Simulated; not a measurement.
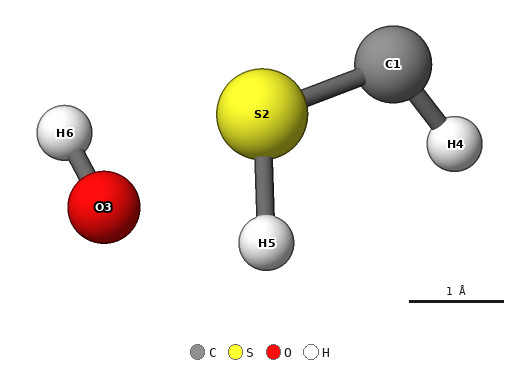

**Figure 1.** The starting structure (ball-and-stick view, seen at a tilt; atoms are numbered from 1 in the order of the input).

**Geometry relaxation, with input and output: CH3OS (charge −1)**

System: CH3OS, charge −1.
Method: RKS PBE0-D4/def2-TZVPD.

Figures and captions count atoms from 1; the log counts them from 0 in places.

## Log
```
Functional definition: PBE0
  name "PBE0"
  cite "Adamo & Barone, J. Chem. Phys. 110, 6158 (1999) doi:10.1063/1.478522"
  cite "Perdew, Burke & Ernzerhof, Phys. Rev. Lett. 77, 3865 (1996) doi:10.1103/PhysRevLett.77.3865"
  parent pbe
  parameter a = 0.25
  parameter kappa = 0.804
  parameter beta = 0.06672455060314922
  exchange = (1 - a)*pbe_x(kappa = kappa, mu = beta*pi^2/3) + a*exact_x
  correlation = pbe_c(beta = beta)
826 factors; their error is unknown
mean field evaluation 1: about -13954.1999 eV, gradient 4.8e1 eV
mean field evaluation 2: about -13932.4716 eV, gradient 9.6e1 eV
mean field evaluation 4: about -13959.0591 eV, gradient 1.8e1 eV
mean field evaluation 8: about -13959.7439 eV, gradient 1.5e-1 eV
mean field evaluation 16: about -13959.7741 eV, gradient 1.4e-4 eV
mean field -13959.77411991 eV, -513.0122366318 hartree, gradient 3.4e-5 eV, S^2 0.000000; 0 other end points of the search recorded, 0 dependent functions left out
the calculation of the forces begins
reference -13959.77416070 eV, -513.0122381311 hartree; 17, 17 occupied and 133, 133 virtual orbitals, 826 factors
relax step   1: F+E_penalty+E_count = -13959.85898387 eV  Δ(F+E_penalty+E_count) = +0.000e0 eV  max|allowed force component| = 7.726e-1 eV/Å  Δτ_max = 0.0000 Å  (29 SCF iters, accepted)
these checks for a lower state are left out or cut short: starts, cluster_reference, orbital_swaps, neighbouring_geometries, increment
826 factors; their error is unknown
mean field -13959.82108820 eV, -513.0139626848 hartree, gradient 1.7e-5 eV, S^2 0.000000; 0 other end points of the search recorded, 0 dependent functions left out
the calculation of the forces begins
reference -13959.82112876 eV, -513.0139641755 hartree; 17, 17 occupied and 133, 133 virtual orbitals, 826 factors
relax step   2: F+E_penalty+E_count = -13959.90634113 eV  Δ(F+E_penalty+E_count) = -4.736e-2 eV  max|allowed force component| = 4.663e-1 eV/Å  Δτ_max = 0.0653 Å  (34 SCF iters, accepted)
these checks for a lower state are left out or cut short: starts, cluster_reference, orbital_swaps, neighbouring_geometries, increment
826 factors; their error is unknown
mean field evaluation 32: about -13959.8343 eV, gradient 1.7e-5 eV
mean field -13959.83429185 eV, -513.0144479101 hartree, gradient 1.7e-5 eV, S^2 0.000000; 0 other end points of the search recorded, 0 dependent functions left out
the calculation of the forces begins
reference -13959.83433240 eV, -513.0144494002 hartree; 17, 17 occupied and 133, 133 virtual orbitals, 826 factors
relax step   3: F+E_penalty+E_count = -13959.92026996 eV  Δ(F+E_penalty+E_count) = -1.393e-2 eV  max|allowed force component| = 2.974e-1 eV/Å  Δτ_max = 0.0412 Å  (33 SCF iters, accepted)
these checks for a lower state are left out or cut short: starts, cluster_reference, orbital_swaps, neighbouring_geometries, increment
826 factors; their error is unknown
mean field -13959.83838704 eV, -513.0145984054 hartree, gradient 1.7e-5 eV, S^2 0.000000; 0 other end points of the search recorded, 0 dependent functions left out
the calculation of the forces begins
reference -13959.83842758 eV, -513.0145998952 hartree; 17, 17 occupied and 133, 133 virtual orbitals, 826 factors
relax step   4: F+E_penalty+E_count = -13959.92471894 eV  Δ(F+E_penalty+E_count) = -4.449e-3 eV  max|allowed force component| = 1.217e-1 eV/Å  Δτ_max = 0.0520 Å  (34 SCF iters, accepted)
these checks for a lower state are left out or cut short: starts, cluster_reference, orbital_swaps, neighbouring_geometries, increment
826 factors; their error is unknown
mean field -13959.83998765 eV, -513.0146572266 hartree, gradient 1.2e-5 eV, S^2 0.000000; 0 other end points of the search recorded, 0 dependent functions left out
the calculation of the forces begins
reference -13959.84002802 eV, -513.0146587104 hartree; 17, 17 occupied and 133, 133 virtual orbitals, 826 factors
relax step   5: F+E_penalty+E_count = -13959.92669649 eV  Δ(F+E_penalty+E_count) = -1.978e-3 eV  max|allowed force component| = 1.074e-1 eV/Å  Δτ_max = 0.0281 Å  (35 SCF iters, accepted)
these checks for a lower state are left out or cut short: starts, cluster_reference, orbital_swaps, neighbouring_geometries, increment
826 factors; their error is unknown
mean field -13959.84134388 eV, -513.0147070675 hartree, gradient 2.5e-5 eV, S^2 0.000000; 0 other end points of the search recorded, 0 dependent functions left out
the calculation of the forces begins
reference -13959.84138430 eV, -513.0147085526 hartree; 17, 17 occupied and 133, 133 virtual orbitals, 826 factors
relax step   6: F+E_penalty+E_count = -13959.92815199 eV  Δ(F+E_penalty+E_count) = -1.456e-3 eV  max|allowed force component| = 7.458e-2 eV/Å  Δτ_max = 0.0155 Å  (35 SCF iters, accepted)
these checks for a lower state are left out or cut short: starts, cluster_reference, orbital_swaps, neighbouring_geometries, increment
826 factors; their error is unknown
mean field -13959.84182915 eV, -513.0147249008 hartree, gradient 2.4e-5 eV, S^2 0.000000; 0 other end points of the search recorded, 0 dependent functions left out
the calculation of the forces begins
reference -13959.84186955 eV, -513.0147263851 hartree; 17, 17 occupied and 133, 133 virtual orbitals, 826 factors
relax step   7: F+E_penalty+E_count = -13959.92887896 eV  Δ(F+E_penalty+E_count) = -7.270e-4 eV  max|allowed force component| = 3.580e-2 eV/Å  Δτ_max = 0.0195 Å  (34 SCF iters, accepted)
these checks for a lower state are left out or cut short: starts, cluster_reference, orbital_swaps, neighbouring_geometries, increment
826 factors; their error is unknown
mean field evaluation 64: about -13959.8419 eV, gradient 8.2e-5 eV
mean field -13959.84191294 eV, -513.0147279797 hartree, gradient 2.4e-5 eV, S^2 0.000000; 0 other end points of the search recorded, 0 dependent functions left out
the calculation of the forces begins
reference -13959.84195330 eV, -513.0147294629 hartree; 17, 17 occupied and 133, 133 virtual orbitals, 826 factors
relax step   8: F+E_penalty+E_count = -13959.92908021 eV  Δ(F+E_penalty+E_count) = -2.013e-4 eV  max|allowed force component| = 2.560e-2 eV/Å  Δτ_max = 0.0109 Å  (35 SCF iters, accepted)
these checks for a lower state are left out or cut short: starts, cluster_reference, orbital_swaps, neighbouring_geometries, increment
826 factors; their error is unknown
mean field -13959.84194141 eV, -513.0147290260 hartree, gradient 2.5e-5 eV, S^2 0.000000; 0 other end points of the search recorded, 0 dependent functions left out
the calculation of the forces begins
reference -13959.84198175 eV, -513.0147305086 hartree; 17, 17 occupied and 133, 133 virtual orbitals, 826 factors
relax step   9: F+E_penalty+E_count = -13959.92913864 eV  Δ(F+E_penalty+E_count) = -5.843e-5 eV  max|allowed force component| = 1.638e-2 eV/Å  Δτ_max = 0.0048 Å  (35 SCF iters, accepted)
these checks for a lower state are left out or cut short: starts, cluster_reference, orbital_swaps, neighbouring_geometries, increment
826 factors; their error is unknown
mean field -13959.84197456 eV, -513.0147302442 hartree, gradient 2.5e-5 eV, S^2 0.000000; 0 other end points of the search recorded, 0 dependent functions left out
the calculation of the forces begins
reference -13959.84201491 eV, -513.0147317270 hartree; 17, 17 occupied and 133, 133 virtual orbitals, 826 factors
relax step  10: F+E_penalty+E_count = -13959.92914624 eV  Δ(F+E_penalty+E_count) = -7.603e-6 eV  max|allowed force component| = 1.173e-2 eV/Å  Δτ_max = 0.0025 Å  (35 SCF iters, accepted)
these checks for a lower state are left out or cut short: starts, cluster_reference, orbital_swaps, neighbouring_geometries, increment
826 factors; their error is unknown
mean field -13959.84197438 eV, -513.0147302376 hartree, gradient 2.5e-5 eV, S^2 0.000000; 0 other end points of the search recorded, 0 dependent functions left out
the calculation of the forces begins
reference -13959.84201473 eV, -513.0147317205 hartree; 17, 17 occupied and 133, 133 virtual orbitals, 826 factors
relax step  11: F+E_penalty+E_count = -13959.92915088 eV  Δ(F+E_penalty+E_count) = -4.643e-6 eV  max|allowed force component| = 2.685e-3 eV/Å  Δτ_max = 0.0010 Å  (36 SCF iters, accepted)
826 factors; their error is unknown
mean field evaluation 96: about -13953.8827 eV, gradient 4.9e1 eV
```

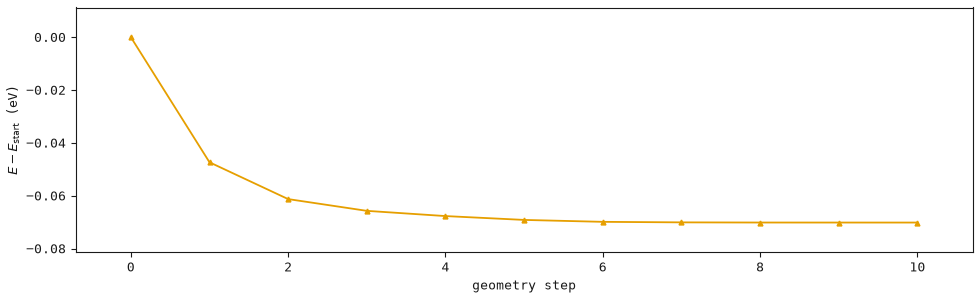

**Figure 2.** Progress of the relaxation, step by step (the first geometry is step 0 here and step 1 in the log).

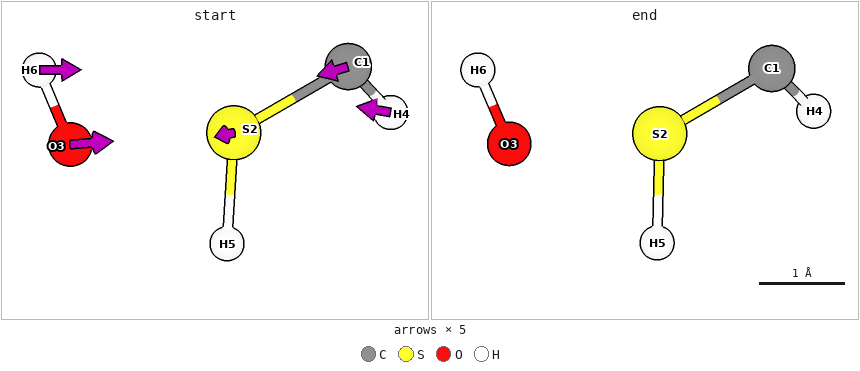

**Figure 3.** Before (left) and after (right) the relaxation, at one scale (ball-and-stick view, seen at a tilt). The pink arrows give the displacements, magnified 5 times. The atom that moves furthest after the best rigid fit is O3 (0.11 Å). By element the largest moves are O 0.11 Å, H 0.10 Å, C 0.08 Å, S 0.05 Å. Among the contacts that change: C1–S2 1.644 → 1.608 Å, S2–H5 1.410 → 1.377 Å, C1–H4 1.120 → 1.102 Å, O3–H6 0.976 → 0.963 Å. Over 10 geometry steps the energy falls by 0.070 eV. Largest force component: 0.77 eV/Å at the start, 0.0027 eV/Å at the end. (Atoms are counted from 1 in the order of the input.)

```
mean field -13959.84197438 eV, -513.0147302376 hartree, gradient 2.5e-5 eV, S^2 0.000000; 1 other end points of the search recorded, 0 dependent functions left out
the calculation of the forces begins
reference -13959.84201473 eV, -513.0147317205 hartree; 17, 17 occupied and 133, 133 virtual orbitals, 826 factors
Total energy: -13959.92919124 eV, -513.0179353980 hartree
Atom 0 at    -0.909129     0.178251    -0.718998 Å, force    -0.001099    -0.002685    -0.000802 eV/Å
Atom 1 at     0.642730    -0.164417    -0.473769 Å, force     0.001962     0.001442     0.000346 eV/Å
Atom 2 at     1.445046    -0.767750     1.379776 Å, force    -0.000097    -0.000535     0.000436 eV/Å
Atom 3 at    -1.551643    -0.715354    -0.662588 Å, force     0.000535     0.001353     0.000660 eV/Å
Atom 4 at     0.886125    -1.512662    -0.615800 Å, force    -0.001066     0.000598     0.000009 eV/Å
Atom 5 at     1.495110     0.079266     1.834475 Å, force    -0.000235    -0.000173    -0.000649 eV/Å
Dipole moment:     0.253564    -0.189935    -0.214644 e Å
```

## Trajectory as extended XYZ (Å, eV, eV/Å), 11 frames, from step=1 to step=11
```
6
Properties=species:S:1:pos:R:3:forces:R:3 step=1 energy=-13959.85898
C    -0.9740    0.1963   -0.7628    0.7726  -0.6602   0.1415
S     0.6152   -0.1451   -0.5164   -0.7686  -0.5140   0.0932
O     1.5094   -0.7874    1.4669   -0.0510   0.6620  -0.0026
H    -1.6055   -0.7280   -0.7280    0.3262   0.3828  -0.0162
H     0.8875   -1.5248   -0.6132   -0.2316   0.7271   0.0791
H     1.5757    0.0864    1.8964   -0.0475  -0.5977  -0.2949
6
Properties=species:S:1:pos:R:3:forces:R:3 step=2 energy=-13959.90634
C    -0.9675    0.1865   -0.7694    0.4663  -0.2674   0.1019
S     0.6051   -0.1333   -0.4871   -0.3918  -0.3400   0.0649
O     1.5075   -0.7901    1.4344   -0.0711   0.2767  -0.0694
H    -1.5772   -0.7389   -0.7436    0.0959   0.1441  -0.0019
H     0.8589   -1.4949   -0.5626   -0.1029   0.3591  -0.0488
H     1.5814    0.0681    1.8714    0.0036  -0.1725  -0.0467
6
Properties=species:S:1:pos:R:3:forces:R:3 step=3 energy=-13959.92027
C    -0.9466    0.1778   -0.7476    0.0456  -0.0291  -0.0221
S     0.6049   -0.1570   -0.4615    0.0833   0.2974   0.0552
O     1.4908   -0.7658    1.4210   -0.0692  -0.1999  -0.1332
H    -1.5570   -0.7374   -0.7483   -0.1024  -0.0376   0.0378
H     0.8345   -1.4950   -0.5957    0.0482  -0.1762   0.0382
H     1.5818    0.0747    1.8751   -0.0056   0.1454   0.0240
6
Properties=species:S:1:pos:R:3:forces:R:3 step=4 energy=-13959.92472
C    -0.9318    0.1765   -0.7606   -0.0212  -0.0174   0.1217
S     0.6200   -0.1489   -0.4700    0.0462   0.0557  -0.0274
O     1.4752   -0.7728    1.3973   -0.0528  -0.0149  -0.0609
H    -1.5535   -0.7326   -0.6966   -0.0158   0.0250  -0.0637
H     0.8538   -1.4915   -0.5877    0.0371  -0.1039   0.0053
H     1.5446    0.0667    1.8607    0.0065   0.0554   0.0250
6
Properties=species:S:1:pos:R:3:forces:R:3 step=5 energy=-13959.92670
C    -0.9277    0.1810   -0.7332    0.0372  -0.1074  -0.0148
S     0.6284   -0.1511   -0.4664   -0.0903  -0.0278   0.0088
O     1.4636   -0.7722    1.3852   -0.0044   0.0631   0.0535
H    -1.5511   -0.7319   -0.7038    0.0389   0.0999   0.0309
H     0.8617   -1.5000   -0.5836    0.0178   0.0124  -0.0643
H     1.5334    0.0716    1.8449    0.0008  -0.0402  -0.0142
6
Properties=species:S:1:pos:R:3:forces:R:3 step=6 energy=-13959.92815
C    -0.9228    0.1797   -0.7329    0.0246  -0.0746   0.0165
S     0.6312   -0.1561   -0.4673   -0.0487   0.0161  -0.0123
O     1.4584   -0.7695    1.3866   -0.0083   0.0332   0.0290
H    -1.5512   -0.7277   -0.6915    0.0174   0.0637   0.0058
H     0.8663   -1.5035   -0.5979    0.0192  -0.0099  -0.0173
H     1.5263    0.0744    1.8460   -0.0042  -0.0284  -0.0218
6
Properties=species:S:1:pos:R:3:forces:R:3 step=7 energy=-13959.92888
C    -0.9143    0.1788   -0.7260    0.0133  -0.0358   0.0229
S     0.6382   -0.1615   -0.4694   -0.0249   0.0227  -0.0236
O     1.4481   -0.7676    1.3831   -0.0009   0.0204   0.0218
H    -1.5499   -0.7213   -0.6730    0.0035   0.0296  -0.0067
H     0.8763   -1.5089   -0.6119    0.0150  -0.0098   0.0096
H     1.5098    0.0780    1.8404   -0.0061  -0.0271  -0.0240
6
Properties=species:S:1:pos:R:3:forces:R:3 step=8 energy=-13959.92908
C    -0.9102    0.1786   -0.7209    0.0082  -0.0152   0.0117
S     0.6420   -0.1636   -0.4719   -0.0144   0.0091  -0.0135
O     1.4432   -0.7677    1.3811    0.0034   0.0205   0.0152
H    -1.5495   -0.7178   -0.6643   -0.0009   0.0129  -0.0055
H     0.8826   -1.5116   -0.6166    0.0081  -0.0017   0.0098
H     1.5001    0.0796    1.8357   -0.0043  -0.0256  -0.0177
6
Properties=species:S:1:pos:R:3:forces:R:3 step=9 energy=-13959.92914
C    -0.9089    0.1784   -0.7188    0.0004  -0.0032   0.0017
S     0.6430   -0.1642   -0.4733   -0.0005   0.0013  -0.0022
O     1.4426   -0.7682    1.3802    0.0029   0.0157   0.0076
H    -1.5500   -0.7161   -0.6617   -0.0034   0.0029  -0.0020
H     0.8856   -1.5124   -0.6168    0.0022  -0.0004   0.0027
H     1.4959    0.0798    1.8335   -0.0016  -0.0164  -0.0078
6
Properties=species:S:1:pos:R:3:forces:R:3 step=10 energy=-13959.92915
C    -0.9092    0.1777   -0.7192    0.0005   0.0111  -0.0008
S     0.6426   -0.1640   -0.4734   -0.0008  -0.0117  -0.0010
O     1.4450   -0.7678    1.3802    0.0000   0.0010  -0.0002
H    -1.5519   -0.7154   -0.6633   -0.0014  -0.0062   0.0009
H     0.8857   -1.5125   -0.6158    0.0020   0.0067   0.0013
H     1.4961    0.0793    1.8345   -0.0003  -0.0008  -0.0002
6
Properties=species:S:1:pos:R:3:forces:R:3 step=11 energy=-13959.92915
C    -0.9091    0.1783   -0.7190   -0.0011  -0.0027  -0.0008
S     0.6427   -0.1644   -0.4738    0.0020   0.0014   0.0003
O     1.4450   -0.7678    1.3798   -0.0001  -0.0005   0.0004
H    -1.5516   -0.7154   -0.6626    0.0005   0.0014   0.0007
H     0.8861   -1.5127   -0.6158   -0.0011   0.0006   0.0000
H     1.4951    0.0793    1.8345   -0.0002  -0.0002  -0.0006
```

This output came from the following input.

## The input
```yaml
crystal:
  periodic: [false, false, false]
  atoms:
    - {symbol: C, position_ang: [-0.974005, 0.196257, -0.762785]}
    - {symbol: S, position_ang: [0.615174, -0.145090, -0.516389]}
    - {symbol: O, position_ang: [1.509375, -0.787417, 1.466945]}
    - {symbol: H, position_ang: [-1.605494, -0.728033, -0.727962]}
    - {symbol: H, position_ang: [0.887506, -1.524795, -0.613160]}
    - {symbol: H, position_ang: [1.575683, 0.086413, 1.896446]}
basis:
  gaussian: {orbitals: def2-TZVPD}
total_charge: -1
hamiltonian: {xc: pbe0, dispersion: d4}
relax: {f_tol: 0.005, max_steps: 200}
```

Command:
```bash
dft run in.yaml --threads 2 --pin off --events-out ev --progress --plain --max-ram 4352MiB
```

## Key numbers

| quantity | value |
| --- | --- |
| outcome | converged |
| total energy | −13959.9292 eV |
| mean-field energy | −13959.8420 eV |
| dispersion energy | −0.0872 eV |
| SCF solution under orbital rotations | stable |
| largest force (length of the vector) at the end | 0.003 eV/Å |
| hardware | 2 threads of Arm Neoverse V2, 23 GiB of memory available, shared host |
| wall time | 23 s (CPU time 43 s) |
| peak memory | 0.38 GiB |
